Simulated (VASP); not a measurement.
# Te2Au (Calaverite): cell size against the level of theory, part 2 of 3

Which functional gives the lattice of Te2Au (Calaverite) as experiment finds it, and is a dearer one worth its cost? LASPH is on for some levels and off for others; the table marks which. The start is a cell from a database of measured crystal structures.

VASP 6.6.1, plane waves and PAW; the level of theory is named at each step.

Still holding for the runs below: This run has no spin polarisation. Its electron count is odd, so without a moment it is a metal by construction. The k-mesh is coarse for a metal.

So far. Step 2 (Relaxation with PBEsol): It ends with a largest force of 0.006 eV/Å and a pressure of -0.03 GPa. The volume lies -5.3 % from that of the database's start, which holds the thermal and zero-point expansion of its experiment. The conventional cell has a = 7.193, b = 4.144 and c = 5.106 Å.

## Step 3: Relaxation with LDA

This step: LDA; plane waves and PAW (Te, Au) (VASP 6.6.1).

LDA, the lowest rung, knows the local density alone.

Contents of INCAR:

```
SYSTEM = Te2Au
PREC = Accurate
ENCUT = 520
EDIFF = 1E-06
NELM = 100
ISMEAR = -1
SIGMA = 0.05
LREAL = .FALSE.
ALGO = Normal
GGA = CA
NBANDS = 17
LORBIT = 11
LWAVE = .FALSE.
LCHARG = .FALSE.
KPAR = 2
IBRION = 2
NSW = 60
ISIF = 3
EDIFFG = -0.01
```

Contents of POSCAR:

```
Te2Au
1.0
    3.5945000000     -2.2035000000      0.0000000000
    3.5945000000      2.2035000000      0.0000000000
   -0.0035388293      0.0000000000      5.0689987647
Te Au
2 1
Direct
    0.3116000000      0.3116000000      0.2878000000
    0.6884000000      0.6884000000      0.7122000000
    0.0000000000      0.0000000000      0.0000000000
```

Contents of KPOINTS:

```
Automatic mesh
0
Gamma
7 7 5
0 0 0
```

The projector-augmented-wave data sets are Te and Au (PBE family, release 64).

The run is started by

```sh
> mpirun -np 2 vasp_std
```

The log of the run:

```text
[banner, memory and clock lines left out]
running    2 mpi-ranks, on    1 nodes
 distrk:  each k-point on    1 cores,    2 groups
 distr:  one band on    1 cores,    1 groups

 POSCAR found type information on POSCAR TeAu
 POSCAR found :  2 types and       3 ions
 [... a notice as in an earlier step ...]

 LDA part: xc-table for (Slater(with rela. corr.)+CA(PZ))
 , standard interpolation
 POSCAR, INCAR and KPOINTS ok, starting setup
 FFT: planning ... GRIDC
 FFT: planning ... GRID_SOFT
 FFT: planning ... GRID
 WAVECAR not read
 entering main loop
       N       E                     dE             d eps       ncg     rms          rms(c)
DAV:   1     0.107338387590E+03    0.10734E+03   -0.95416E+03  2464   0.112E+03
DAV:   2    -0.869497625949E+01   -0.11603E+03   -0.11321E+03  3157   0.204E+02
DAV:   3    -0.130491009027E+02   -0.43541E+01   -0.43241E+01  2767   0.408E+01
DAV:   4    -0.131070956413E+02   -0.57995E-01   -0.57976E-01  3428   0.507E+00
DAV:   5    -0.131079852073E+02   -0.88957E-03   -0.88955E-03  3008   0.503E-01    0.130E+01
DAV:   6    -0.124188486087E+02    0.68914E+00   -0.53692E+00  2518   0.220E+01    0.960E+00
DAV:   7    -0.123304207133E+02    0.88428E-01   -0.46696E-01  2514   0.714E+00    0.422E+00
DAV:   8    -0.123207201850E+02    0.97005E-02   -0.63611E-02  2645   0.162E+00    0.115E+00
DAV:   9    -0.123173424431E+02    0.33777E-02   -0.13721E-02  2619   0.117E+00    0.489E-01
DAV:  10    -0.123172818647E+02    0.60578E-04   -0.97636E-04  2810   0.215E-01    0.157E-01
DAV:  11    -0.123171986872E+02    0.83178E-04   -0.19861E-04  2755   0.134E-01    0.426E-02
DAV:  12    -0.123171951557E+02    0.35314E-05   -0.68990E-05  2791   0.652E-02    0.312E-02
DAV:  13    -0.123171946693E+02    0.48641E-06   -0.28403E-06  2480   0.136E-02
   1 F= -.12317195E+02 E0= -.12311018E+02  d E =-.123172E+02
 curvature:   0.00 expect dE= 0.000E+00 dE for cont linesearch  0.000E+00
 trial: gam= 0.00000 g(F)=  0.947E-03 g(S)=  0.195E+00 ort = 0.000E+00 (trialstep = 0.100E+01)
 search vector abs. value=  0.196E+00
 bond charge predicted
       N       E                     dE             d eps       ncg     rms          rms(c)
DAV:   1    -0.140371315043E+02   -0.17199E+01   -0.29361E+01  2491   0.461E+01    0.842E+00
DAV:   2    -0.125851251803E+02    0.14520E+01   -0.81957E+00  2515   0.276E+01    0.382E+00
DAV:   3    -0.124200213911E+02    0.16510E+00   -0.42672E-01  2551   0.661E+00    0.161E+00
DAV:   4    -0.123808162922E+02    0.39205E-01   -0.13454E-01  2707   0.198E+00    0.597E-01
DAV:   5    -0.123750801657E+02    0.57361E-02   -0.19807E-02  2881   0.103E+00    0.845E-01
DAV:   6    -0.123755520928E+02   -0.47193E-03   -0.30691E-03  2780   0.378E-01    0.516E-01
DAV:   7    -0.123752125804E+02    0.33951E-03   -0.71786E-04  2515   0.270E-01    0.230E-01
DAV:   8    -0.123752005504E+02    0.12030E-04   -0.21319E-04  2806   0.107E-01    0.367E-02
DAV:   9    -0.123752003165E+02    0.23395E-06   -0.12181E-05  2862   0.245E-02    0.240E-02
DAV:  10    -0.123752002482E+02    0.68251E-07   -0.14162E-06  1582   0.104E-02
   2 F= -.12375200E+02 E0= -.12369370E+02  d E =-.580056E-01
[... from here on, the cycles between the ionic steps are left out ...]
   3 F= -.12390132E+02 E0= -.12384051E+02  d E =-.729372E-01
   4 F= -.12416028E+02 E0= -.12410620E+02  d E =-.258957E-01
   5 F= -.12416447E+02 E0= -.12411163E+02  d E =-.263152E-01
   6 F= -.12432377E+02 E0= -.12427827E+02  d E =-.159304E-01
   7 F= -.12440507E+02 E0= -.12436302E+02  d E =-.240601E-01
   8 F= -.12445458E+02 E0= -.12441771E+02  d E =-.495108E-02
   9 F= -.12446842E+02 E0= -.12443052E+02  d E =-.633524E-02
  10 F= -.12448514E+02 E0= -.12444672E+02  d E =-.167146E-02
  11 F= -.12450075E+02 E0= -.12446009E+02  d E =-.323246E-02
  12 F= -.12451133E+02 E0= -.12446497E+02  d E =-.105782E-02
  13 F= -.12451184E+02 E0= -.12446349E+02  d E =-.110926E-02
  14 F= -.12451626E+02 E0= -.12446617E+02  d E =-.441477E-03
  15 F= -.12451894E+02 E0= -.12446601E+02  d E =-.710327E-03
  16 F= -.12451932E+02 E0= -.12446628E+02  d E =-.377739E-04
  17 F= -.12451938E+02 E0= -.12446626E+02  d E =-.435012E-04
 curvature:  -1.36 expect dE=-0.580E-04 dE for cont linesearch -0.857E-09
 trial: gam= 1.12969 g(F)=  0.138E-04 g(S)=  0.288E-04 ort = 0.171E-06 (trialstep = 0.733E+00)
 search vector abs. value=  0.103E-03
 bond charge predicted
       N       E                     dE             d eps       ncg     rms          rms(c)
DAV:   1    -0.124519731495E+02   -0.34479E-04   -0.14742E-03  2505   0.236E-01    0.280E-02
DAV:   2    -0.124519630709E+02    0.10079E-04   -0.90100E-05  2814   0.903E-02    0.160E-02
DAV:   3    -0.124519619813E+02    0.10896E-05   -0.41201E-06  2769   0.175E-02    0.103E-02
DAV:   4    -0.124519614709E+02    0.51037E-06   -0.93561E-07  1299   0.542E-03
  18 F= -.12451961E+02 E0= -.12446585E+02  d E =-.235470E-04
 trial-energy change:   -0.000024  1 .order   -0.000024   -0.000031   -0.000017
 step:   1.6378(harm=  1.6378)  dis= 0.00231  next Energy=   -12.451973 (dE=-0.350E-04)
 reached required accuracy - stopping structural energy minimisation
```

It took 2.9 min on 2 MPI ranks of Intel Xeon 6975P-C (Granite Rapids), shared host; peak memory 0.49 GiB; 5.7 min of CPU time.

OUTCAR, selected parts (step 3):

```text
The static configuration has the point symmetry C_2h.

 Found     72 irreducible k-points:

   NELECT =      23.0000    total number of electrons

 E-fermi :   7.9923

 k-point     1 :       0.0000    0.0000    0.0000
  band No.  band energies     occupation
    ...
      8       4.2043      2.00000
      9       7.3871      1.99999
     10       7.5445      1.99974
     11       7.7740      1.97495
     12       7.8351      1.91738
     13       9.0879      0.00000
     14      11.0706      0.00000
     15      11.1618      0.00000
     16      13.6692      0.00000
     17      14.0915      0.00000

 k-point     2 :       0.1429   -0.0000    0.0000
  band No.  band energies     occupation
    ...
      7       3.2336      2.00000
      8       4.0858      2.00000
      9       5.7540      2.00000
     10       6.4312      2.00000
     11       7.2584      2.00000
     12       8.7943      0.00000
     13       9.8351      0.00000
     14      11.5752      0.00000
     15      11.9983      0.00000
     16      13.3833      0.00000
    ...

  Total        0.0188400     -0.0142293     -0.0039609      0.0000000      0.0000000      0.0145226
  in kB        0.4028997     -0.3042976     -0.0847055      0.0000000      0.0000000      0.3105703
  external PRESSURE =       0.0046322 kB  Pullay stress =       0.0000000 kB

  energy-cutoff  :      520.00
  volume of cell :       74.92
      direct lattice vectors                 reciprocal lattice vectors
     3.573784415 -2.060948819 -0.010629895     0.139909318 -0.242606704  0.000539864
     3.573784415  2.060948819 -0.010629895     0.139909318  0.242606704  0.000539864
    -0.019625088  0.000000000  5.085970148     0.000584833  0.000000000  0.196621578

 POSITION                                       TOTAL-FORCE (eV/Angst)
 -----------------------------------------------------------------------------------
      2.33223      0.00000      1.46486         0.007403      0.000000      0.000530
      4.79572      0.00000      3.59986        -0.007403      0.000000     -0.000530
      0.00000      0.00000      0.00000         0.000000      0.000000      0.000000
 -----------------------------------------------------------------------------------
    total drift:                               -0.000000     -0.000000      0.000000

  FREE ENERGIE OF THE ION-ELECTRON SYSTEM (eV)
  ---------------------------------------------------
  free  energy   TOTEN  =       -12.4519614709 eV

  energy  without entropy=      -12.4412075811  energy(sigma->0) =      -12.44658453

 total charge
# of ion       s       p       d       tot
------------------------------------------
    1        1.426   1.823   0.063   3.312
    2        1.426   1.823   0.063   3.312
    3        0.621   0.419   8.675   9.715
--------------------------------------------------
tot          3.473   4.064   8.802  16.340

[... 8 parts as in an earlier step ...]

[... 5 further parts left out ...]
```

CONTCAR:

```
Te2Au
   1.00000000000000
     3.5737844145530580   -2.0609488192986514   -0.0106298953001532
     3.5737844145530580    2.0609488192986514   -0.0106298953001532
    -0.0196250877125480    0.0000000000000000    5.0859701477423966
  Te              Au
     2     1
Direct
     0.3270909636656943    0.3270909636656943    0.2893860758334902
     0.6729090363343057    0.6729090363343057    0.7106139241665098
     0.0000000000000000    0.0000000000000000    0.0000000000000000
```

The PAW data sets were made with PBE, though LDA sets exist; this is a small mismatch.

The steps of the relaxation:

| step | energy less that of the first step (eV) | largest force (eV/Å) | pressure (GPa) | volume (Å³) |
| --- | --- | --- | --- | --- |
| 1 | 0.0000 | 0.0990 | -3.62 | 80.30 |
| 2 | -0.0580 | 0.5121 | 3.31 | 73.45 |
| 3 | -0.0729 | 0.3842 | 0.86 | 75.44 |
| 4 | -0.0988 | 0.2612 | 0.33 | 75.23 |
| 5 | -0.0993 | 0.2506 | 0.29 | 75.20 |
| 6 | -0.1152 | 0.1779 | -0.37 | 75.61 |
| 7 | -0.1233 | 0.0844 | -1.13 | 76.14 |
| 8 | -0.1283 | 0.1328 | 0.69 | 74.60 |
| 9 | -0.1296 | 0.1036 | 0.10 | 75.08 |
| 10 | -0.1313 | 0.0811 | 0.04 | 75.06 |
| 11 | -0.1329 | 0.0558 | -0.07 | 75.01 |
| 12 | -0.1339 | 0.0559 | 0.00 | 74.87 |
| 13 | -0.1340 | 0.0575 | 0.04 | 74.83 |
| 14 | -0.1344 | 0.0330 | 0.02 | 74.87 |
| 15 | -0.1347 | 0.0160 | -0.01 | 74.94 |
| 16 | -0.1347 | 0.0133 | 0.01 | 74.91 |
| 17 | -0.1347 | 0.0119 | 0.03 | 74.90 |
| 18 | -0.1348 | 0.0074 | 0.00 | 74.92 |

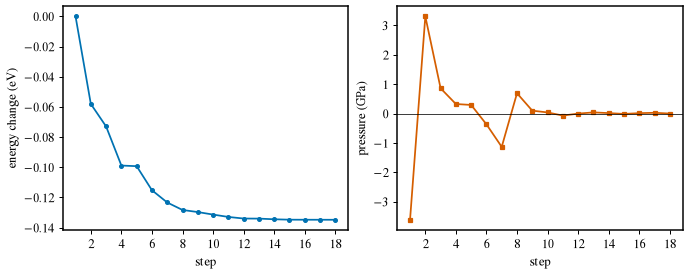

Energy and pressure along the relaxation.

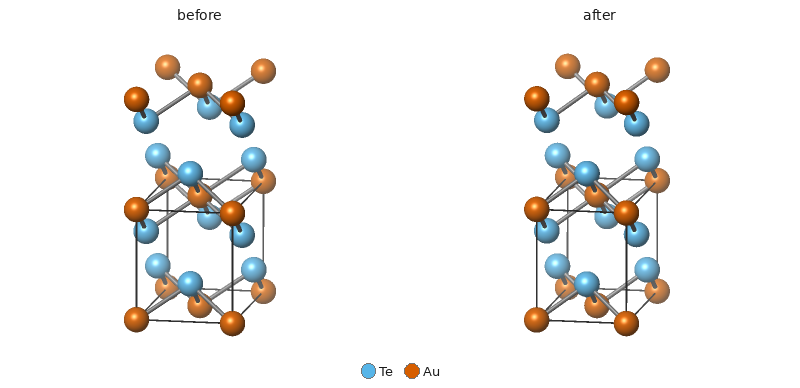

Before and after, at one scale.

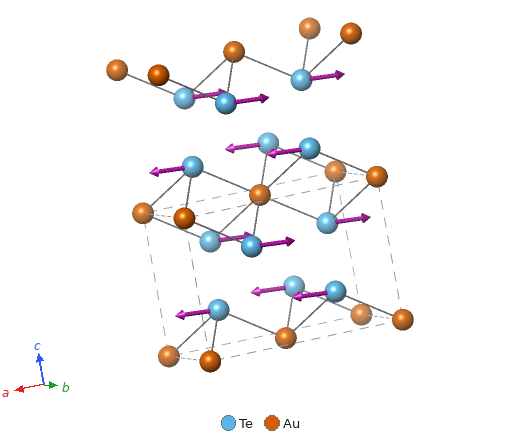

Displacements in the relaxation, exaggerated, measured against the changing cell; the longest in the cell stands for 0.11 Å. 1×1×2 conventional cells are drawn. Some periodic images of atoms are drawn too.

| cell as run | before | after | change |
| --- | --- | --- | --- |
| a (Å) | 4.216 | 4.125 | -2.2 % |
| b (Å) | 4.216 | 4.125 | -2.2 % |
| c (Å) | 5.069 | 5.086 | +0.3 % |
| α (°) | 90.03 | 90.34 | +0.3 % |
| β (°) | 90.03 | 90.34 | +0.3 % |
| γ (°) | 63.02 | 59.94 | -4.9 % |
| volume (Å³/atom) | 26.77 | 24.97 | -6.7 % |

The atoms that moved most (Å, as changes of fractional coordinates times the final cell):

| atom | dx | dy | dz | length |
| --- | --- | --- | --- | --- |
| Te2 | -0.111 | 0.000 | -0.008 | 0.111 |
| Te1 | 0.111 | 0.000 | 0.008 | 0.111 |

Final coordinates:

```xyz
3
Lattice="3.5738 -2.0609 -0.0106 3.5738 2.0609 -0.0106 -0.0196 0.0000 5.0860" Properties=species:S:1:pos:R:3 pbc="T T T"
Te    2.3322    0.0000    1.4649
Te    4.7957    0.0000    3.5999
Au    0.0000    0.0000    0.0000
```

This step gave:

```
free energy (TOTEN)             : -12.45 eV
energy at zero smearing         : -12.45 eV
Fermi energy                    : 7.992 eV
pressure                        : 4.63e-4 GPa
SCF cycles over all ionic steps : 119
```

It ends at 24.97 Å³/atom, -6.7 % from the start, with 0.00 GPa left. The conventional cell has a = 7.148, b = 4.122 and c = 5.086 Å.

## Step 4: Relaxation with PBE

This step: PBE; plane waves and PAW (Te, Au) (VASP 6.6.1).

PBE, the usual starting point, adds the gradient of the density.

Changes to INCAR since step 3:

```diff
@@ -9,3 +9,3 @@
 ALGO = Normal
-GGA = CA
+GGA = PE
 NBANDS = 17
```

POSCAR is that of step 3.

KPOINTS is that of step 3.

The run is started by

```sh
> mpirun -np 2 vasp_std
```

The log of the run:

```text
[banner, memory and clock lines left out]
running    2 mpi-ranks, on    1 nodes
[...]
LDA part: xc-table for (Slater+PW92), standard interpolation
 POSCAR, INCAR and KPOINTS ok, starting setup
[...]
entering main loop
       N       E                     dE             d eps       ncg     rms          rms(c)
DAV:   1     0.110007304620E+03    0.11001E+03   -0.95553E+03  2464   0.112E+03
DAV:   2    -0.586870846255E+01   -0.11588E+03   -0.11305E+03  3149   0.205E+02
DAV:   3    -0.101806658739E+02   -0.43120E+01   -0.42822E+01  2768   0.407E+01
DAV:   4    -0.102392116003E+02   -0.58546E-01   -0.58523E-01  3454   0.508E+00
[...]
DAV:  11    -0.969231818976E+01    0.83085E-05   -0.66347E-05  2976   0.686E-02    0.324E-02
DAV:  12    -0.969231865349E+01   -0.46374E-06   -0.20055E-05  2907   0.393E-02    0.219E-02
DAV:  13    -0.969231832555E+01    0.32794E-06   -0.16201E-06  2054   0.100E-02
   1 F= -.96923183E+01 E0= -.96861865E+01  d E =-.969232E+01
[...]
3 F= -.97178320E+01 E0= -.97112051E+01  d E =-.255137E-01
   4 F= -.97279941E+01 E0= -.97215403E+01  d E =-.101621E-01
   5 F= -.97310742E+01 E0= -.97250640E+01  d E =-.132422E-01
   6 F= -.97386654E+01 E0= -.97335125E+01  d E =-.759122E-02
   7 F= -.97411243E+01 E0= -.97366528E+01  d E =-.100501E-01
   8 F= -.97424269E+01 E0= -.97383068E+01  d E =-.130260E-02
   9 F= -.97425059E+01 E0= -.97383355E+01  d E =-.138162E-02
  10 F= -.97432426E+01 E0= -.97390931E+01  d E =-.736675E-03
  11 F= -.97433855E+01 E0= -.97392487E+01  d E =-.879574E-03
  12 F= -.97438378E+01 E0= -.97397335E+01  d E =-.452298E-03
  13 F= -.97444217E+01 E0= -.97403677E+01  d E =-.103615E-02
  14 F= -.97441219E+01 E0= -.97400754E+01  d E =-.736373E-03
  15 F= -.97445431E+01 E0= -.97405082E+01  d E =-.115753E-02
  16 F= -.97448137E+01 E0= -.97407566E+01  d E =-.270641E-03
  17 F= -.97451407E+01 E0= -.97409771E+01  d E =-.597631E-03
  18 F= -.97453630E+01 E0= -.97412273E+01  d E =-.222317E-03
  19 F= -.97454060E+01 E0= -.97412862E+01  d E =-.265321E-03
  20 F= -.97454459E+01 E0= -.97413237E+01  d E =-.398913E-04
 trial-energy change:   -0.000040  1 .order   -0.000046   -0.000101    0.000008
 step:   0.7758(harm=  0.8051)  dis= 0.00093  next Energy=    -9.745446 (dE=-0.403E-04)
 reached required accuracy - stopping structural energy minimisation
```

Wall time 4.1 min (2 MPI ranks); peak memory 0.58 GiB.

Parts of OUTCAR (step 4):

```text
  Total       -0.0001078     -0.0009344     -0.0197904      0.0000000      0.0000000      0.0041390
  in kB       -0.0021534     -0.0186671     -0.3953587      0.0000000      0.0000000      0.0826866
  external PRESSURE =      -0.1387264 kB  Pullay stress =       0.0000000 kB

 POSITION                                       TOTAL-FORCE (eV/Angst)
 -----------------------------------------------------------------------------------
      2.34271      0.00000      1.49571         0.004999      0.000000      0.004856
      4.96155      0.00000      3.66807        -0.004999      0.000000     -0.004856
      0.00000     -0.00000      0.00000        -0.000000      0.000000      0.000000
 -----------------------------------------------------------------------------------
    total drift:                                0.000000     -0.000000      0.000000

  FREE ENERGIE OF THE ION-ELECTRON SYSTEM (eV)
  ---------------------------------------------------
  free  energy   TOTEN  =        -9.7454458938 eV

  energy  without entropy=       -9.7372014426  energy(sigma->0) =       -9.74132367

[... 2 parts as in an earlier step ...]

[... 2 further parts left out ...]
[key lines of the parts left out:]
E-fermi :   7.3244
```

The steps of the relaxation:

| step | energy less that of the first step (eV) | largest force (eV/Å) | pressure (GPa) | volume (Å³) |
| --- | --- | --- | --- | --- |
| 1 | 0.0000 | 0.2798 | 1.41 | 80.30 |
| 2 | -0.0193 | 0.0937 | -1.68 | 83.02 |
| 3 | -0.0255 | 0.0200 | -0.73 | 82.06 |
| 4 | -0.0357 | 0.0676 | -0.14 | 81.12 |
| 5 | -0.0388 | 0.1030 | 0.43 | 80.32 |
| 6 | -0.0463 | 0.0832 | 0.13 | 80.55 |
| 7 | -0.0488 | 0.0520 | -0.15 | 80.75 |
| 8 | -0.0501 | 0.0795 | 0.17 | 80.40 |
| 9 | -0.0502 | 0.0736 | 0.11 | 80.46 |
| 10 | -0.0509 | 0.0501 | -0.09 | 80.63 |
| 11 | -0.0511 | 0.0370 | -0.27 | 80.77 |
| 12 | -0.0515 | 0.0372 | -0.21 | 80.64 |
| 13 | -0.0521 | 0.0423 | -0.08 | 80.37 |
| 14 | -0.0518 | 0.0670 | 0.22 | 79.83 |
| 15 | -0.0522 | 0.0487 | 0.05 | 80.18 |
| 16 | -0.0525 | 0.0435 | 0.00 | 80.19 |
| 17 | -0.0528 | 0.0269 | -0.05 | 80.21 |
| 18 | -0.0530 | 0.0102 | 0.03 | 80.13 |
| 19 | -0.0531 | 0.0095 | 0.08 | 80.08 |
| 20 | -0.0531 | 0.0070 | -0.01 | 80.20 |

| cell as run | before | after | change |
| --- | --- | --- | --- |
| a (Å) | 4.216 | 4.227 | +0.3 % |
| b (Å) | 4.216 | 4.227 | +0.3 % |
| c (Å) | 5.069 | 5.201 | +2.6 % |
| α (°) | 90.03 | 90.54 | +0.6 % |
| β (°) | 90.03 | 90.54 | +0.6 % |
| γ (°) | 63.02 | 59.66 | -5.3 % |
| volume (Å³/atom) | 26.77 | 26.73 | -0.1 % |

The atoms that moved most (Å, as changes of fractional coordinates times the final cell):

| atom | dx | dy | dz | length |
| --- | --- | --- | --- | --- |
| Te2 | -0.066 | 0.000 | -0.010 | 0.067 |
| Te1 | 0.066 | 0.000 | 0.010 | 0.067 |

Final coordinates:

```
Te Au
1.0
     3.66700   -2.10251   -0.01874
     3.66700    2.10251   -0.01874
    -0.02974    0.00000    5.20125
Te Au
2 1
Direct
  0.32061 0.32061 0.28988
  0.67939 0.67939 0.71012
  0.00000 0.00000 0.00000
```

It ends at 26.73 Å³/atom, -0.1 % from the start, with -0.01 GPa left. The conventional cell has a = 7.334, b = 4.205 and c = 5.201 Å.

[end of part 2 of 3]

[Lines on the potential files, build, host, timing and source positions are cut from VASP's logs without a mark.]

[Logs are printed without paths, hosts, clocks, repeated set-up lines and the standing remarks that a program may print on its own settings, such as how far it seeks lower states.]

[Hosts, paths, dates, database ids (printed as entryN), source tags and the programs' standing remarks are cut or masked in the printed files.]

[A measured line is paired with the nearest computed mode of its activity, which favours agreement.]

[In band tables of VASP the shares of atoms and orbitals are scaled to a sum of 1 inside the atoms' spheres.]
